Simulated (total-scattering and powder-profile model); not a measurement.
# When intensities mislead: texture in LiFePO₄

LiFePO₄ (space group Cmcm, No. 63), with a = 5.523 Å, b = 8.257 Å and c = 6.158 Å. The lines were simulated for Cu Kα₁ and Kα₂ radiation, once for crystallites that point in all directions alike and once for a sample with a preferred orientation. Lines that stand closer than their width are drawn as one, and each pattern is scaled to its own strongest.

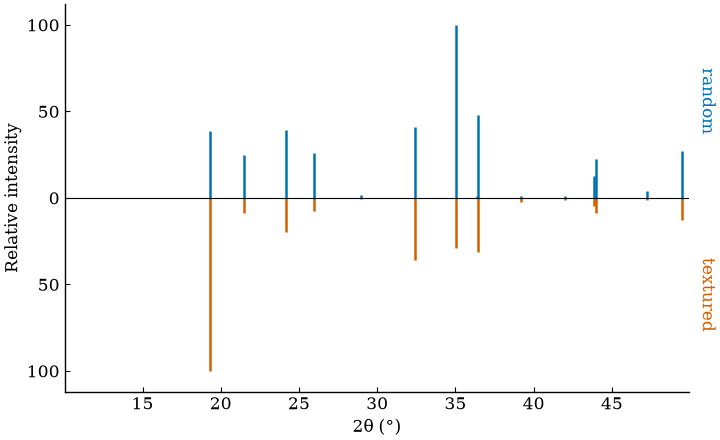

The clearest sign is the peak at 35.1°, (112): 100 % of the strongest in the random powder, 29 % in the textured one. The texture follows the March–Dollase function with parameter 0.5, under 1: crystallites lie mostly with (110) planes parallel to the sample's surface, as plates do, and reflections of planes near to them gain.
